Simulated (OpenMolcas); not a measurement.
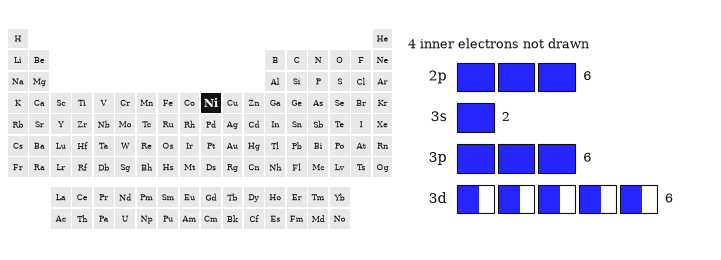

Left, the place of nickel in the periodic table; right, the outer shells of the leading configuration of the lowest level: a box for each of the 2l + 1 orbitals, shaded by the share of the shell that is filled, with the electron count at the right.

Multiconfigurational calculation for Ni⁴⁺ (part 1 of 2)

System: Ni⁴⁺, among 6 point charges of −2.2 e at 2.1 Å, octahedron (Oh), whose field is part of the energies.
Method: state-averaged CASSCF, active space 6 electrons in the shell 3d, basis ANO-RCC-VDZP, DKH2 scalar Hamiltonian, spin-orbit coupling by RASSI with atomic mean-field integrals (OpenMolcas).

Input file:
```
&GATEWAY
Coord
1

Ni 0.0 0.0 0.0
Basis=ANO-RCC-VDZP
Group=XYZ
NoMove
AngMom=0.0 0.0 0.0
AMFI
XField
3 Angstrom 0
2.100000 0.000000 0.000000 -2.200000
0.000000 2.100000 0.000000 -2.200000
0.000000 0.000000 2.100000 -2.200000
&SEWARD
&RASSCF
FileOrb=start.orb
Symmetry=1
Spin=5
nActEl=6 0 0
Inactive=3 6
Ras2=5 0
CIRoot=5 5 1
SDav=5
CIMx=300
Iter=120 100
PrWF=0.3
OrbListing=Nothing
MaxOrb=0
>>> COPY $Project.JobIph JOB001
&RASSCF
FileOrb=start.orb
Symmetry=1
Spin=3
nActEl=6 0 0
Inactive=3 6
Ras2=5 0
CIRoot=45 45 1
SDav=45
CIMx=300
Iter=120 100
PrWF=0.3
OrbListing=Nothing
MaxOrb=0
>>> COPY $Project.JobIph JOB002
&RASSCF
FileOrb=start.orb
Symmetry=1
Spin=1
nActEl=6 0 0
Inactive=3 6
Ras2=5 0
CIRoot=50 50 1
SDav=50
CIMx=300
Iter=120 100
PrWF=0.3
OrbListing=Nothing
MaxOrb=0
>>> COPY $Project.JobIph JOB003
&RASSI
NrOfJobIphs=3 5 45 50
1 2 3 4 5
1 2 3 4 5 6 7 8 9 10 11 12 13 14 15 16 17 18 19 20 21 22 23 24 25 26 27
28 29 30 31 32 33 34 35 36 37 38 39 40 41 42 43 44 45
1 2 3 4 5 6 7 8 9 10 11 12 13 14 15 16 17 18 19 20 21 22 23 24 25 26 27
28 29 30 31 32 33 34 35 36 37 38 39 40 41 42 43 44 45 46 47 48 49 50
IphNames
JOB001
JOB002
JOB003
EJob
SpinOrbit
DIPRint=1.0
SOCoupling=1000.0
Subsets=2
Property=9
'ANGMOM' 1 'ANGMOM' 2 'ANGMOM' 3 'MLTPL  1' 1 'MLTPL  1' 2 'MLTPL  1' 3
'AMFI' 1 'AMFI' 2 'AMFI' 3
SOProperty=3
'ANGMOM' 1 'ANGMOM' 2 'ANGMOM' 3
```

The file start.orb holds starting orbitals from an earlier step. A driver script formed the levels outside the program, from RASSI's spin-orbit matrix and the active-space energies, averaged over the components of each term or state.

Hardware: 1 thread of Arm Neoverse V1, 24 GiB of memory available, shared host.

Run as:
```bash
OMP_NUM_THREADS=1 MOLCAS_MEM=1689 MOLCAS_PROJECT=a pymolcas a.inp > a.log  # once for each step of the input, in one work folder
```

Log (extracts):
```
--- SEWARD ---
Basis set label: NI.ANO-RCC...5S4P2D1F.

      Electronic valence basis set:
      ------------------
      Associated Effective Charge  28.000000 au
      Associated Actual Charge     28.000000 au
      Nuclear Model: Point charge

      Shell  nPrim  nBasis  Cartesian Spherical Contaminant
         s      21       5        X
         p      15       4        X
         d      10       2                 X
         f       6       1                 X
                  Relativistic Douglas-Kroll-Hess integrals:
                    - DKH order of Hamiltonian: 2
                    - DKH order of Properties : 0
                  Atomic mean-field integrals
--- RASSCF ---
Wave function specifications:
      -----------------------------

      Number of closed shell electrons          18
      Number of electrons in active shells       6
      Max number of holes in RAS1 space          0
      Max nr of electrons in RAS3 space          0
      Number of inactive orbitals                9
      Number of active orbitals                  5
      Number of secondary orbitals              20
      Spin quantum number                      2.0
      State symmetry                             1
Orbital specifications:
      -----------------------

      Symmetry species                           1   2
                                                ag  au
      Frozen orbitals                            0   0
      Inactive orbitals                          3   6
      Active orbitals                            5   0
      RAS1 orbitals                              0   0
      RAS2 orbitals                              5   0
      RAS3 orbitals                              0   0
      Secondary orbitals                         7  13
      Deleted orbitals                           0   0
      Number of basis functions                 15  19
      Number of CSFs                             5
      Number of root(s) required                 5
      Iter CI   SX   CI       RASSCF       Energy    max ROT     max BLB   max BLB  Level Ln srch  Step   QN
          iter iter root      energy       change     param      element    value   shift minimum  type update
 Nr of preliminary CI iterations:   1
      Total energies have been shifted. Add                -1000.00 au
        1   1    5    0  -527.41425758    0.00E+00  -2.09E-01*   8  15 1  8.77E-01*  0.00   0.00    SX    NO
        2   1    5    0  -528.26021843   -8.46E-01*  3.82E-02    6  12 2  4.08E-01*  0.00   0.00    SX    NO
        3   1    5    0  -528.29640079   -3.62E-02*  3.27E-02    4  10 2 -9.82E-02*  0.00   0.00    SX    NO
        4   1    5    0  -528.30376830   -7.37E-03* -1.76E-02    5  11 2  7.43E-02*  0.00   0.00    SX    NO
        5   1    4    0  -528.30602208   -2.25E-03* -6.51E-03    6  12 2 -4.13E-02*  0.00   0.63    QN   YES
        6   1    4    0  -528.30727267   -1.25E-03* -2.95E-04    4  11 1  1.15E-03*  0.00   1.04    QN   YES
        7   1    3    0  -528.30727450   -1.82E-06* -4.00E-06    5  11 2  5.54E-05   0.00   1.00    QN   YES
        8   1    3    0  -528.30727450   -1.24E-09   5.80E-07    4  10 2  6.76E-06   0.00   1.15    QN   YES
      Convergence after  8 iterations
        9   1    3    0  -528.30727450   -2.16E-11   5.80E-07    3   9 1 -1.99E-08   0.00   1.15    QN   YES
      Natural orbitals and occupation numbers for root  1
      sym 1:   2.000000   1.000000   1.000000   1.000000   1.000000
      Natural orbitals and occupation numbers for root  2
      sym 1:   1.000000   1.000000   1.000000   2.000000   1.000000
      Natural orbitals and occupation numbers for root  3
      sym 1:   2.000000   1.000000   1.000000   1.000000   1.000000
::    RASSCF root number  1 Total energy:  -1528.31100471
::    RASSCF root number  2 Total energy:  -1528.31100471
::    RASSCF root number  3 Total energy:  -1528.31100471
::    RASSCF root number  4 Total energy:  -1528.30167918
::    RASSCF root number  5 Total energy:  -1528.30167918
--- RASSCF ---
Wave function specifications:
      -----------------------------

      Number of closed shell electrons          18
      Number of electrons in active shells       6
      Max number of holes in RAS1 space          0
      Max nr of electrons in RAS3 space          0
      Number of inactive orbitals                9
      Number of active orbitals                  5
      Number of secondary orbitals              20
      Spin quantum number                      1.0
      State symmetry                             1
Orbital specifications:
      -----------------------

      Symmetry species                           1   2
                                                ag  au
      Frozen orbitals                            0   0
      Inactive orbitals                          3   6
      Active orbitals                            5   0
      RAS1 orbitals                              0   0
      RAS2 orbitals                              5   0
      RAS3 orbitals                              0   0
      Secondary orbitals                         7  13
      Deleted orbitals                           0   0
      Number of basis functions                 15  19
      Number of CSFs                            45
      Number of root(s) required                45
      Iter CI   SX   CI       RASSCF       Energy    max ROT     max BLB   max BLB  Level Ln srch  Step   QN
          iter iter root      energy       change     param      element    value   shift minimum  type update
 Nr of preliminary CI iterations:   1
      Total energies have been shifted. Add                -1000.00 au
        1   1    3    0  -528.10374694    0.00E+00   8.67E-03    6  13 1 -2.39E-02*  0.00   0.00    SX    NO
        2   1    4    0  -528.10438142   -6.34E-04* -3.47E-03    6  12 2 -1.88E-02*  0.00   0.00    SX    NO
        3   1    4    0  -528.10449920   -1.18E-04* -2.27E-03    6  12 2  8.93E-03*  0.00   0.00    SX    NO
        4   1    4    0  -528.10453897   -3.98E-05* -1.33E-03    6  12 2 -5.61E-03*  0.00   0.00    SX    NO
        5   1    4    0  -528.10455315   -1.42E-05*  4.98E-04    6  12 2  3.31E-03*  0.00   0.63    QN   YES
        6   1    3    0  -528.10456096   -7.81E-06*  1.05E-06    6  13 1 -4.29E-06   0.00   1.00    QN   YES
        7   1    2    0  -528.10456096   -2.86E-11   2.70E-08    6  12 2 -2.31E-07   0.00   1.01    QN   YES
      Convergence after  7 iterations
        8   1    2    0  -528.10456096   -2.27E-13   2.70E-08    6  12 2 -3.27E-08   0.00   1.01    QN   YES
      Natural orbitals and occupation numbers for root  1
      sym 1:   1.520462   1.576300   0.631389   1.352241   0.919608
      Natural orbitals and occupation numbers for root  2
      sym 1:   1.578806   1.537411   0.595699   1.330558   0.957526
      Natural orbitals and occupation numbers for root  3
      sym 1:   1.553169   1.575742   0.568870   1.316094   0.986125
::    RASSCF root number  1 Total energy:  -1528.18069431
::    RASSCF root number  2 Total energy:  -1528.18069431
::    RASSCF root number  3 Total energy:  -1528.18069431
::    RASSCF root number  4 Total energy:  -1528.17803940
::    RASSCF root number  5 Total energy:  -1528.17803940
::    RASSCF root number  6 Total energy:  -1528.17803940
::    RASSCF root number  7 Total energy:  -1528.17304821
::    RASSCF root number  8 Total energy:  -1528.17304821
::    RASSCF root number  9 Total energy:  -1528.17304821
::    RASSCF root number 10 Total energy:  -1528.17202103
::    RASSCF root number 11 Total energy:  -1528.17202103
::    RASSCF root number 12 Total energy:  -1528.16152777
::    RASSCF root number 13 Total energy:  -1528.16152777
::    RASSCF root number 14 Total energy:  -1528.16152777
::    RASSCF root number 15 Total energy:  -1528.15490940
::    RASSCF root number 16 Total energy:  -1528.15490940
::    RASSCF root number 17 Total energy:  -1528.15490940
::    RASSCF root number 18 Total energy:  -1528.15298707
::    RASSCF root number 19 Total energy:  -1528.15298707
::    RASSCF root number 20 Total energy:  -1528.15298707
::    RASSCF root number 21 Total energy:  -1528.15250659
::    RASSCF root number 22 Total energy:  -1528.14422479
::    RASSCF root number 23 Total energy:  -1528.14422479
::    RASSCF root number 24 Total energy:  -1528.14422479
::    RASSCF root number 25 Total energy:  -1528.13959790
::    RASSCF root number 26 Total energy:  -1528.13959790
::    RASSCF root number 27 Total energy:  -1528.13637236
::    RASSCF root number 28 Total energy:  -1528.13637236
::    RASSCF root number 29 Total energy:  -1528.13637236
::    RASSCF root number 30 Total energy:  -1528.13558786
--- RASSCF ---
Wave function specifications:
      -----------------------------

      Number of closed shell electrons          18
      Number of electrons in active shells       6
      Max number of holes in RAS1 space          0
      Max nr of electrons in RAS3 space          0
      Number of inactive orbitals                9
      Number of active orbitals                  5
      Number of secondary orbitals              20
      Spin quantum number                      0.0
      State symmetry                             1
Orbital specifications:
      -----------------------

      Symmetry species                           1   2
                                                ag  au
      Frozen orbitals                            0   0
      Inactive orbitals                          3   6
      Active orbitals                            5   0
      RAS1 orbitals                              0   0
      RAS2 orbitals                              5   0
      RAS3 orbitals                              0   0
      Secondary orbitals                         7  13
      Deleted orbitals                           0   0
      Number of basis functions                 15  19
      Number of CSFs                            50
      Number of root(s) required                50
      Iter CI   SX   CI       RASSCF       Energy    max ROT     max BLB   max BLB  Level Ln srch  Step   QN
          iter iter root      energy       change     param      element    value   shift minimum  type update
 Nr of preliminary CI iterations:   1
      Total energies have been shifted. Add                -1000.00 au
        1   1    3    0  -528.00361141    0.00E+00  -4.14E-03    6  13 1 -1.15E-02*  0.00   0.00    SX    NO
        2   1    4    0  -528.00377004   -1.59E-04* -1.65E-03    4  11 2 -9.35E-03*  0.00   0.00    SX    NO
        3   1    4    0  -528.00379950   -2.95E-05*  1.09E-03    4  11 2  4.43E-03*  0.00   0.00    SX    NO
        4   1    4    0  -528.00380953   -1.00E-05* -6.38E-04    4  11 2 -2.80E-03*  0.00   0.00    SX    NO
        5   1    4    0  -528.00381311   -3.58E-06* -2.39E-04    4  11 2  1.65E-03*  0.00   0.63    QN   YES
        6   1    2    0  -528.00381510   -1.99E-06*  3.24E-07    6  13 1 -1.26E-06   0.00   1.00    QN   YES
        7   1    2    0  -528.00381510   -4.55E-13  -1.62E-08    4  11 2 -1.59E-07   0.00   0.40    QN   YES
      Convergence after  7 iterations
        8   1    2    0  -528.00381510   -2.73E-12  -1.62E-08    4  11 2 -1.49E-08   0.00   0.40    QN   YES
      Natural orbitals and occupation numbers for root  1
      sym 1:   1.800060   1.800060   0.299910   0.299910   1.800060
      Natural orbitals and occupation numbers for root  2
      sym 1:   1.891300   1.362951   0.682159   0.606284   1.457305
      Natural orbitals and occupation numbers for root  3
      sym 1:   1.878832   1.222986   0.485824   0.803417   1.608941
::    RASSCF root number  1 Total energy:  -1528.12021350
::    RASSCF root number  2 Total energy:  -1528.11633641
::    RASSCF root number  3 Total energy:  -1528.11633641
::    RASSCF root number  4 Total energy:  -1528.11633641
::    RASSCF root number  5 Total energy:  -1528.11256088
::    RASSCF root number  6 Total energy:  -1528.11256088
::    RASSCF root number  7 Total energy:  -1528.11256088
::    RASSCF root number  8 Total energy:  -1528.10594236
::    RASSCF root number  9 Total energy:  -1528.10580149
::    RASSCF root number 10 Total energy:  -1528.10580149
::    RASSCF root number 11 Total energy:  -1528.10483517
::    RASSCF root number 12 Total energy:  -1528.10483517
::    RASSCF root number 13 Total energy:  -1528.10483517
::    RASSCF root number 14 Total energy:  -1528.10167655
::    RASSCF root number 15 Total energy:  -1528.09938307
::    RASSCF root number 16 Total energy:  -1528.09938307
::    RASSCF root number 17 Total energy:  -1528.09938307
::    RASSCF root number 18 Total energy:  -1528.09720172
::    RASSCF root number 19 Total energy:  -1528.09720172
::    RASSCF root number 20 Total energy:  -1528.09143776
::    RASSCF root number 21 Total energy:  -1528.09143776
::    RASSCF root number 22 Total energy:  -1528.09143776
::    RASSCF root number 23 Total energy:  -1528.06243204
::    RASSCF root number 24 Total energy:  -1528.04996709
::    RASSCF root number 25 Total energy:  -1528.04996709
::    RASSCF root number 26 Total energy:  -1528.04996709
::    RASSCF root number 27 Total energy:  -1528.04149989
::    RASSCF root number 28 Total energy:  -1528.04149989
::    RASSCF root number 29 Total energy:  -1528.00699409
::    RASSCF root number 30 Total energy:  -1528.00548372
```

(Continued in part 2.) Outcome of the run: converged.

Cost: the OpenMolcas run behind this needed 22 s of wall time on one thread of Arm Neoverse V1. The machine was shared with other jobs, which can slow a run.
